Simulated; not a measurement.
**MgHF (singlet): B2PLYP, RKS PBE0, RPA-PBE over a scan of the scale of all distances, 6-31G**

How well do these functionals follow the top wave-function level for MgHF (singlet) over a scan of the scale of all distances?

The runs use an electronic-structure code, Gaussian basis; 6-31G, all electrons in the functionals, frozen cores in the correlation of double hybrids and RPA.

Plan: B2PLYP, RKS PBE0, RPA-PBE, at 0.879; 1.000; 1.119; 1.315; 1.503; 1.773; 2.020; 2.357 (not every functional at every point).

31 further runs of the same task are left out: 13 for a known fault of the program, 13 that didn't finish, 5 set aside as unsound or not needed.

## 1. The geometry

The geometry derives from a PBE0/def2-TZVP stationary point (not a proven minimum). All distances are scaled together.

3 atoms, charge 0, spin multiplicity 1.

Atoms are counted from 1 here; the program's logs count them from 0.

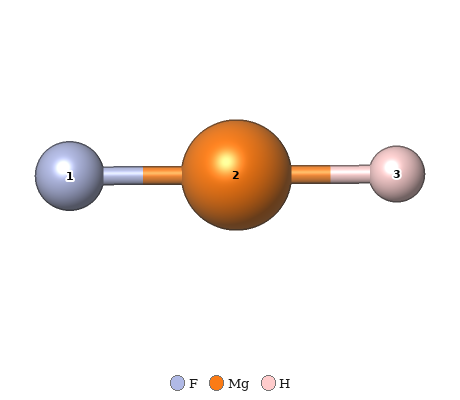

The geometry (fluorine light blue, magnesium orange, hydrogen pink); atoms are numbered from 1 in the order of the file.

Geometry (Å):

```xyz
3
FHMg
F     0.00000    0.00000    1.73310
Mg    0.00000    0.00000   -0.02270
H     0.00000    0.00000   -1.71040
```

No dispersion term is added.

The geometry shown and the zero of energy belong to the point 1.000. The yardstick, FCI, and other wave-function levels (R restricted, U unrestricted, valence and pair active spaces) come from earlier runs.

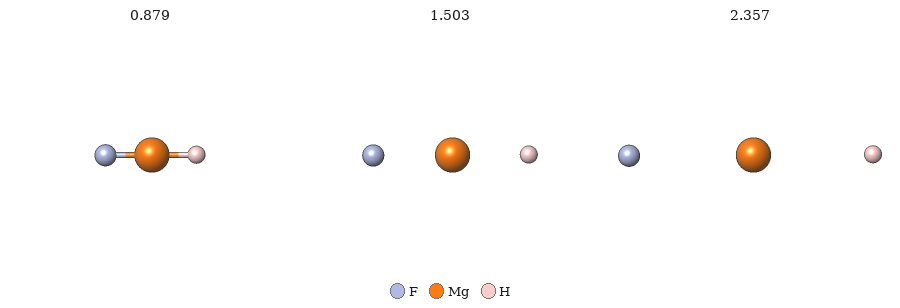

Three points of the scan; sticks are drawn by distance.

## 2. B2PLYP, 0.879

File in.yaml:

```yaml
crystal:
  periodic: [false, false, false]
  atoms:
    - {symbol: F, position_ang: [0.000000, 0.000000, 1.523395]}
    - {symbol: Mg, position_ang: [0.000000, 0.000000, -0.019953]}
    - {symbol: H, position_ang: [0.000000, 0.000000, -1.503442]}
basis:
  gaussian: {orbitals: 6-31G}
hamiltonian: {xc: {name: B2PLYP}}
correlation: {electrons: outside_noble_gas}
```

On the command line:

```bash
$ dft run in.yaml --threads 1 --pin off --events-out ev --progress --plain --max-ram 2393MiB
```

Output:

```text
Functional definition: B2PLYP
  name "B2PLYP"
  cite "Grimme, J. Chem. Phys. 124, 034108 (2006) doi:10.1063/1.2148954"
  cite "Becke, Phys. Rev. A 38, 3098 (1988) doi:10.1103/PhysRevA.38.3098"
  cite "Lee, Yang & Parr, Phys. Rev. B 37, 785 (1988) doi:10.1103/PhysRevB.37.785"
  parameter a = 0.53
  parameter c = 0.27
  exchange = (1 - a)*b88_x + a*exact_x
  correlation = (1 - c)*lyp_c + c*(mp2_os + mp2_ss)
244 factors; integrals over basis functions are off by at most 1.7e-4 eV
mean field evaluation 1: about -8166.9921 eV, gradient 3.8e1 eV
mean field evaluation 2: about -8167.0084 eV, gradient 3.8e1 eV
mean field evaluation 4: about -8169.3792 eV, gradient 8.9e-1 eV
mean field evaluation 8: about -8169.3796 eV, gradient 9.1e-4 eV
mean field -8169.37957330 eV, -300.2191619145 hartree, gradient 2.6e-6 eV, S^2 0.000000; 0 other end points of the search recorded, 0 dependent functions left out
6 core orbitals not correlated: weight in the atoms' cores, before any rotation towards them, 0.996 or more for the frozen orbitals, at most 0.004 for the correlated occupied ones
reference -8169.37971282 eV, -300.2191670416 hartree; 5, 5 occupied and 13, 13 virtual orbitals, 244 factors
second order -4.82568408 eV of doubles, -0.00000000 eV of singles
Total energy: -8170.68264752 eV, -300.2670490087 hartree
```

It took 0.57 s on 1 thread of Arm Neoverse V2, shared host.

## 3. B2PLYP, 1.000

File in.yaml:

```yaml
crystal:
  periodic: [false, false, false]
  atoms:
    - {symbol: F, position_ang: [0.000000, 0.000000, 1.733100]}
    - {symbol: Mg, position_ang: [0.000000, 0.000000, -0.022700]}
    - {symbol: H, position_ang: [0.000000, 0.000000, -1.710400]}
basis:
  gaussian: {orbitals: 6-31G}
hamiltonian: {xc: {name: B2PLYP}}
correlation: {electrons: outside_noble_gas}
```

Same command.

Output, cut to the lines that bear on the results:

```text
Functional definition: B2PLYP
  name "B2PLYP"
  cite "Grimme, J. Chem. Phys. 124, 034108 (2006) doi:10.1063/1.2148954"
  cite "Becke, Phys. Rev. A 38, 3098 (1988) doi:10.1103/PhysRevA.38.3098"
  cite "Lee, Yang & Parr, Phys. Rev. B 37, 785 (1988) doi:10.1103/PhysRevB.37.785"
[...]
244 factors; integrals over basis functions are off by at most 2.3e-4 eV
[...]
mean field -8170.46942557 eV, -300.2592132466 hartree, gradient 8.1e-7 eV, S^2 0.000000; 0 other end points of the search recorded, 0 dependent functions left out
6 core orbitals not correlated: weight in the atoms' cores, before any rotation towards them, 0.999 or more for the frozen orbitals, at most 0.001 for the correlated occupied ones
reference -8170.46956632 eV, -300.2592184191 hartree; 5, 5 occupied and 13, 13 virtual orbitals, 244 factors
second order -5.06089113 eV of doubles, -0.00000000 eV of singles
Total energy: -8171.83600693 eV, -300.3094341851 hartree
```

Run time: 0.54 s. Hardware: 1 thread of Arm Neoverse V2, shared host.

## 4. B2PLYP, 1.119

File in.yaml:

```yaml
crystal:
  periodic: [false, false, false]
  atoms:
    - {symbol: F, position_ang: [0.000000, 0.000000, 1.939339]}
    - {symbol: Mg, position_ang: [0.000000, 0.000000, -0.025401]}
    - {symbol: H, position_ang: [0.000000, 0.000000, -1.913938]}
basis:
  gaussian: {orbitals: 6-31G}
hamiltonian: {xc: {name: B2PLYP}}
correlation: {electrons: outside_noble_gas}
```

The command is unchanged.

Output, cut to the lines that bear on the results:

```text
Functional definition: B2PLYP
  name "B2PLYP"
  cite "Grimme, J. Chem. Phys. 124, 034108 (2006) doi:10.1063/1.2148954"
  cite "Becke, Phys. Rev. A 38, 3098 (1988) doi:10.1103/PhysRevA.38.3098"
  cite "Lee, Yang & Parr, Phys. Rev. B 37, 785 (1988) doi:10.1103/PhysRevB.37.785"
[...]
242 factors; integrals over basis functions are off by at most 2.8e-4 eV
[...]
mean field -8170.00512006 eV, -300.2421503339 hartree, gradient 4.2e-6 eV, S^2 0.000000; 0 other end points of the search recorded, 0 dependent functions left out
6 core orbitals not correlated: weight in the atoms' cores, before any rotation towards them, 1.000 or more for the frozen orbitals, at most 0.000 for the correlated occupied ones
reference -8170.00526222 eV, -300.2421555580 hartree; 5, 5 occupied and 13, 13 virtual orbitals, 242 factors
second order -5.29104572 eV of doubles, -0.00000000 eV of singles
Total energy: -8171.43384456 eV, -300.2946549909 hartree
```

Run time: 0.54 s. Hardware: 1 thread of Arm Neoverse V2, shared host.

From 1.000: +0.402 eV.

## 5. B2PLYP, 1.315

File in.yaml:

```yaml
crystal:
  periodic: [false, false, false]
  atoms:
    - {symbol: F, position_ang: [0.000000, 0.000000, 2.279027]}
    - {symbol: Mg, position_ang: [0.000000, 0.000000, -0.029851]}
    - {symbol: H, position_ang: [0.000000, 0.000000, -2.249176]}
basis:
  gaussian: {orbitals: 6-31G}
magnetization: {spin_polarized: true, initial_magnetization: 0}
hamiltonian: {xc: {name: B2PLYP}}
correlation: {electrons: outside_noble_gas}
```

Same command.

Output, cut to the lines that bear on the results:

```text
Functional definition: B2PLYP
  name "B2PLYP"
  cite "Grimme, J. Chem. Phys. 124, 034108 (2006) doi:10.1063/1.2148954"
  cite "Becke, Phys. Rev. A 38, 3098 (1988) doi:10.1103/PhysRevA.38.3098"
  cite "Lee, Yang & Parr, Phys. Rev. B 37, 785 (1988) doi:10.1103/PhysRevB.37.785"
[...]
240 factors; integrals over basis functions are off by at most 3.7e-4 eV
[...]
mean field -8168.16762902 eV, -300.1746237837 hartree, gradient 3.9e-6 eV, S^2 0.000000; 2 other end points of the search recorded, 0 dependent functions left out
6 core orbitals not correlated: weight in the atoms' cores, before any rotation towards them, 1.000 or more for the frozen orbitals, at most 0.000 for the correlated occupied ones
reference -8168.16776901 eV, -300.1746289282 hartree; 5, 5 occupied and 13, 13 virtual orbitals, 240 factors
second order -5.69913844 eV of doubles, -0.00000000 eV of singles
Total energy: -8169.70653639 eV, -300.2311775864 hartree
```

Wall time 0.99 s (1 thread of Arm Neoverse V2, shared host).

From the report: ⟨S²⟩ of the determinant 0.000 (pure singlet: 0.00).

From 1.000: +2.129 eV.

## 6. B2PLYP, 1.503

File in.yaml:

```yaml
crystal:
  periodic: [false, false, false]
  atoms:
    - {symbol: F, position_ang: [0.000000, 0.000000, 2.604849]}
    - {symbol: Mg, position_ang: [0.000000, 0.000000, -0.034118]}
    - {symbol: H, position_ang: [0.000000, 0.000000, -2.570731]}
basis:
  gaussian: {orbitals: 6-31G}
magnetization: {spin_polarized: true, initial_magnetization: 0}
hamiltonian: {xc: {name: B2PLYP}}
correlation: {electrons: outside_noble_gas}
```

Same command.

Output, cut to the lines that bear on the results:

```text
Functional definition: B2PLYP
  name "B2PLYP"
  cite "Grimme, J. Chem. Phys. 124, 034108 (2006) doi:10.1063/1.2148954"
  cite "Becke, Phys. Rev. A 38, 3098 (1988) doi:10.1103/PhysRevA.38.3098"
  cite "Lee, Yang & Parr, Phys. Rev. B 37, 785 (1988) doi:10.1103/PhysRevB.37.785"
[...]
239 factors; integrals over basis functions are off by at most 4.3e-4 eV
[...]
mean field -8166.32078528 eV, -300.1067535279 hartree, gradient 8.9e-7 eV, S^2 0.416474; 5 other end points of the search recorded, 0 dependent functions left out
6 core orbitals not correlated: weight in the atoms' cores, before any rotation towards them, 1.000 or more for the frozen orbitals, at most 0.000 for the correlated occupied ones
reference -8166.32092398 eV, -300.1067586252 hartree; 5, 5 occupied and 13, 13 virtual orbitals, 239 factors
second order -5.43520788 eV of doubles, -0.00000000 eV of singles
Total energy: -8167.78843011 eV, -300.1606884807 hartree
```

Run time: 1.9 s. Hardware: 1 thread of Arm Neoverse V2, shared host.

From the report: ⟨S²⟩ of the determinant 0.416 (pure singlet: 0.00).

From 1.000: +4.048 eV.

## 7. B2PLYP, 1.773

File in.yaml:

```yaml
crystal:
  periodic: [false, false, false]
  atoms:
    - {symbol: F, position_ang: [0.000000, 0.000000, 3.072786]}
    - {symbol: Mg, position_ang: [0.000000, 0.000000, -0.040247]}
    - {symbol: H, position_ang: [0.000000, 0.000000, -3.032539]}
basis:
  gaussian: {orbitals: 6-31G}
magnetization: {spin_polarized: true, initial_magnetization: 0}
hamiltonian: {xc: {name: B2PLYP}}
correlation: {electrons: outside_noble_gas}
```

Launched as before.

Output, cut to the lines that bear on the results:

```text
Functional definition: B2PLYP
  name "B2PLYP"
  cite "Grimme, J. Chem. Phys. 124, 034108 (2006) doi:10.1063/1.2148954"
  cite "Becke, Phys. Rev. A 38, 3098 (1988) doi:10.1103/PhysRevA.38.3098"
  cite "Lee, Yang & Parr, Phys. Rev. B 37, 785 (1988) doi:10.1103/PhysRevB.37.785"
[...]
239 factors; integrals over basis functions are off by at most 4.5e-4 eV
[...]
mean field -8165.00755482 eV, -300.0584931986 hartree, gradient 1.9e-6 eV, S^2 0.991459; 8 other end points of the search recorded, 0 dependent functions left out
6 core orbitals not correlated: weight in the atoms' cores, before any rotation towards them, 1.000 or more for the frozen orbitals, at most 0.000 for the correlated occupied ones
reference -8165.00769425 eV, -300.0584983225 hartree; 5, 5 occupied and 13, 13 virtual orbitals, 239 factors
second order -4.13031645 eV of doubles, -0.00000000 eV of singles
Total energy: -8166.12287969 eV, -300.0994806316 hartree
```

It took 2.6 s on 1 thread of Arm Neoverse V2, shared host.

From the report: ⟨S²⟩ of the determinant 0.991 (pure singlet: 0.00). The determinant is far from a pure spin state, so its energy mixes those of several spin states (harmless only where they are near-degenerate, as at dissociation).

From 1.000: +5.713 eV.

## 8. B2PLYP, 2.020

File in.yaml:

```yaml
crystal:
  periodic: [false, false, false]
  atoms:
    - {symbol: F, position_ang: [0.000000, 0.000000, 3.500862]}
    - {symbol: Mg, position_ang: [0.000000, 0.000000, -0.045854]}
    - {symbol: H, position_ang: [0.000000, 0.000000, -3.455008]}
basis:
  gaussian: {orbitals: 6-31G}
magnetization: {spin_polarized: true, initial_magnetization: 0}
hamiltonian: {xc: {name: B2PLYP}}
correlation: {electrons: outside_noble_gas}
```

Launched as before.

Output, cut to the lines that bear on the results:

```text
Functional definition: B2PLYP
  name "B2PLYP"
  cite "Grimme, J. Chem. Phys. 124, 034108 (2006) doi:10.1063/1.2148954"
  cite "Becke, Phys. Rev. A 38, 3098 (1988) doi:10.1103/PhysRevA.38.3098"
  cite "Lee, Yang & Parr, Phys. Rev. B 37, 785 (1988) doi:10.1103/PhysRevB.37.785"
[...]
239 factors; integrals over basis functions are off by at most 4.5e-4 eV
[...]
mean field -8164.59143346 eV, -300.0432010207 hartree, gradient 1.5e-6 eV, S^2 1.042512; 9 other end points of the search recorded, 0 dependent functions left out
6 core orbitals not correlated: weight in the atoms' cores, before any rotation towards them, 1.000 or more for the frozen orbitals, at most 0.000 for the correlated occupied ones
reference -8164.59158164 eV, -300.0432064665 hartree; 5, 5 occupied and 13, 13 virtual orbitals, 239 factors
second order -3.64754772 eV of doubles, -0.00000000 eV of singles
Total energy: -8165.57641953 eV, -300.0793985912 hartree
```

Wall time 3 s (1 thread of Arm Neoverse V2, shared host).

From the report: ⟨S²⟩ of the determinant 1.043 (pure singlet: 0.00). The determinant is far from a pure spin state, so its energy mixes those of several spin states (harmless only where they are near-degenerate, as at dissociation).

From 1.000: +6.260 eV.

## 9. B2PLYP, 2.357

File in.yaml:

```yaml
crystal:
  periodic: [false, false, false]
  atoms:
    - {symbol: F, position_ang: [0.000000, 0.000000, 4.084917]}
    - {symbol: Mg, position_ang: [0.000000, 0.000000, -0.053504]}
    - {symbol: H, position_ang: [0.000000, 0.000000, -4.031413]}
basis:
  gaussian: {orbitals: 6-31G}
magnetization: {spin_polarized: true, initial_magnetization: 0}
hamiltonian: {xc: {name: B2PLYP}}
correlation: {electrons: outside_noble_gas}
```

The command is unchanged.

Output, cut to the lines that bear on the results:

```text
Functional definition: B2PLYP
  name "B2PLYP"
  cite "Grimme, J. Chem. Phys. 124, 034108 (2006) doi:10.1063/1.2148954"
  cite "Becke, Phys. Rev. A 38, 3098 (1988) doi:10.1103/PhysRevA.38.3098"
  cite "Lee, Yang & Parr, Phys. Rev. B 37, 785 (1988) doi:10.1103/PhysRevB.37.785"
[...]
240 factors; integrals over basis functions are off by at most 3.8e-4 eV
[...]
mean field -8164.42613589 eV, -300.0371264470 hartree, gradient 3.8e-9 eV, S^2 1.010570; 8 other end points of the search recorded, 0 dependent functions left out
6 core orbitals not correlated: weight in the atoms' cores, before any rotation towards them, 1.000 or more for the frozen orbitals, at most 0.000 for the correlated occupied ones
reference -8164.42628628 eV, -300.0371319739 hartree; 5, 5 occupied and 13, 13 virtual orbitals, 240 factors
second order -3.33595974 eV of doubles, -0.00000000 eV of singles
Total energy: -8165.32699541 eV, -300.0702324239 hartree
```

Wall time 4.2 s (1 thread of Arm Neoverse V2, shared host).

From the report: ⟨S²⟩ of the determinant 1.011 (pure singlet: 0.00). The determinant is far from a pure spin state, so its energy mixes those of several spin states (harmless only where they are near-degenerate, as at dissociation).

From 1.000: +6.509 eV.

## 10. RKS PBE0, 1.315

File in.yaml:

```yaml
crystal:
  periodic: [false, false, false]
  atoms:
    - {symbol: F, position_ang: [0.000000, 0.000000, 2.279027]}
    - {symbol: Mg, position_ang: [0.000000, 0.000000, -0.029851]}
    - {symbol: H, position_ang: [0.000000, 0.000000, -2.249176]}
basis:
  gaussian: {orbitals: 6-31G}
hamiltonian: {xc: {name: PBE0}}
```

Launched as before.

Output:

```text
Functional definition: PBE0
  name "PBE0"
  cite "Adamo & Barone, J. Chem. Phys. 110, 6158 (1999) doi:10.1063/1.478522"
  cite "Perdew, Burke & Ernzerhof, Phys. Rev. Lett. 77, 3865 (1996) doi:10.1103/PhysRevLett.77.3865"
  parent pbe
  parameter a = 0.25
  parameter kappa = 0.804
  parameter beta = 0.06672455060314922
  exchange = (1 - a)*pbe_x(kappa = kappa, mu = beta*pi^2/3) + a*exact_x
  correlation = pbe_c(beta = beta)
240 factors; integrals over basis functions are off by at most 3.7e-4 eV
mean field evaluation 1: about -8166.0787 eV, gradient 4.3e1 eV
mean field evaluation 2: about -8001.8737 eV, gradient 2.5e2 eV
mean field evaluation 4: about -8169.7123 eV, gradient 6.9e0 eV
mean field evaluation 8: about -8169.8732 eV, gradient 6.8e-1 eV
mean field evaluation 16: about -8169.8740 eV, gradient 1.0e-5 eV
mean field -8169.87400355 eV, -300.2373318909 hartree, gradient 1.0e-5 eV, S^2 0.000000; 0 other end points of the search recorded, 0 dependent functions left out
reference -8169.87403870 eV, -300.2373331827 hartree; 11, 11 occupied and 13, 13 virtual orbitals, 240 factors
Total energy: -8169.87403870 eV, -300.2373331827 hartree
```

Run time: 0.39 s. Hardware: 1 thread of Arm Neoverse V2, shared host.

## 11. RKS PBE0, 1.503

File in.yaml:

```yaml
crystal:
  periodic: [false, false, false]
  atoms:
    - {symbol: F, position_ang: [0.000000, 0.000000, 2.604849]}
    - {symbol: Mg, position_ang: [0.000000, 0.000000, -0.034118]}
    - {symbol: H, position_ang: [0.000000, 0.000000, -2.570731]}
basis:
  gaussian: {orbitals: 6-31G}
hamiltonian: {xc: {name: PBE0}}
```

Same command.

Output:

```text
Functional definition: PBE0
  name "PBE0"
  cite "Adamo & Barone, J. Chem. Phys. 110, 6158 (1999) doi:10.1063/1.478522"
  cite "Perdew, Burke & Ernzerhof, Phys. Rev. Lett. 77, 3865 (1996) doi:10.1103/PhysRevLett.77.3865"
  parent pbe
  parameter a = 0.25
  parameter kappa = 0.804
  parameter beta = 0.06672455060314922
  exchange = (1 - a)*pbe_x(kappa = kappa, mu = beta*pi^2/3) + a*exact_x
  correlation = pbe_c(beta = beta)
239 factors; integrals over basis functions are off by at most 4.3e-4 eV
mean field evaluation 1: about -8163.3861 eV, gradient 4.6e1 eV
mean field evaluation 2: about -7897.0196 eV, gradient 1.9e2 eV
mean field evaluation 4: about -8165.7844 eV, gradient 1.7e1 eV
mean field evaluation 8: about -8168.0617 eV, gradient 8.6e-2 eV
mean field evaluation 16: about -8168.0639 eV, gradient 2.2e-5 eV
mean field -8168.06394923 eV, -300.1708136214 hartree, gradient 2.2e-5 eV, S^2 0.000000; 0 other end points of the search recorded, 0 dependent functions left out
reference -8168.06398270 eV, -300.1708148515 hartree; 11, 11 occupied and 13, 13 virtual orbitals, 239 factors
Total energy: -8168.06398270 eV, -300.1708148515 hartree
```

Run time: 0.36 s. Hardware: 1 thread of Arm Neoverse V2, shared host.

## 12. RKS PBE0, 1.773

File in.yaml:

```yaml
crystal:
  periodic: [false, false, false]
  atoms:
    - {symbol: F, position_ang: [0.000000, 0.000000, 3.072786]}
    - {symbol: Mg, position_ang: [0.000000, 0.000000, -0.040247]}
    - {symbol: H, position_ang: [0.000000, 0.000000, -3.032539]}
basis:
  gaussian: {orbitals: 6-31G}
hamiltonian: {xc: {name: PBE0}}
```

The command is unchanged.

Output:

```text
Functional definition: PBE0
  name "PBE0"
  cite "Adamo & Barone, J. Chem. Phys. 110, 6158 (1999) doi:10.1063/1.478522"
  cite "Perdew, Burke & Ernzerhof, Phys. Rev. Lett. 77, 3865 (1996) doi:10.1103/PhysRevLett.77.3865"
  parent pbe
  parameter a = 0.25
  parameter kappa = 0.804
  parameter beta = 0.06672455060314922
  exchange = (1 - a)*pbe_x(kappa = kappa, mu = beta*pi^2/3) + a*exact_x
  correlation = pbe_c(beta = beta)
239 factors; integrals over basis functions are off by at most 4.5e-4 eV
mean field evaluation 1: about -8159.8953 eV, gradient 4.8e1 eV
mean field evaluation 2: about -7858.9983 eV, gradient 1.5e2 eV
mean field evaluation 4: about -8159.8417 eV, gradient 4.8e1 eV
mean field evaluation 8: about -8165.9292 eV, gradient 7.1e-2 eV
mean field -8165.92923653 eV, -300.0923643769 hartree, gradient 8.3e-6 eV, S^2 0.000000; 0 other end points of the search recorded, 0 dependent functions left out
reference -8165.92926962 eV, -300.0923655928 hartree; 11, 11 occupied and 13, 13 virtual orbitals, 239 factors
Total energy: -8165.92926962 eV, -300.0923655928 hartree
```

Wall time 0.42 s (1 thread of Arm Neoverse V2, shared host).

## 13. RKS PBE0, 2.020

File in.yaml:

```yaml
crystal:
  periodic: [false, false, false]
  atoms:
    - {symbol: F, position_ang: [0.000000, 0.000000, 3.500862]}
    - {symbol: Mg, position_ang: [0.000000, 0.000000, -0.045854]}
    - {symbol: H, position_ang: [0.000000, 0.000000, -3.455008]}
basis:
  gaussian: {orbitals: 6-31G}
hamiltonian: {xc: {name: PBE0}}
```

The command is unchanged.

Output:

```text
Functional definition: PBE0
  name "PBE0"
  cite "Adamo & Barone, J. Chem. Phys. 110, 6158 (1999) doi:10.1063/1.478522"
  cite "Perdew, Burke & Ernzerhof, Phys. Rev. Lett. 77, 3865 (1996) doi:10.1103/PhysRevLett.77.3865"
  parent pbe
  parameter a = 0.25
  parameter kappa = 0.804
  parameter beta = 0.06672455060314922
  exchange = (1 - a)*pbe_x(kappa = kappa, mu = beta*pi^2/3) + a*exact_x
  correlation = pbe_c(beta = beta)
239 factors; integrals over basis functions are off by at most 4.5e-4 eV
mean field evaluation 1: about -8157.0512 eV, gradient 5.0e1 eV
mean field evaluation 2: about -7839.1839 eV, gradient 1.5e2 eV
mean field evaluation 4: about -8155.4668 eV, gradient 5.3e1 eV
mean field evaluation 8: about -8164.5946 eV, gradient 5.0e-1 eV
mean field evaluation 16: about -8164.5516 eV, gradient 1.0e0 eV
mean field -8164.59612493 eV, -300.0433734291 hartree, gradient 4.9e-5 eV, S^2 0.000000; 1 other end points of the search recorded, 0 dependent functions left out
reference -8164.59615770 eV, -300.0433746334 hartree; 11, 11 occupied and 13, 13 virtual orbitals, 239 factors
Total energy: -8164.59615770 eV, -300.0433746334 hartree
```

Wall time 0.42 s (1 thread of Arm Neoverse V2, shared host).

(Part 1 of 2 ends here.)
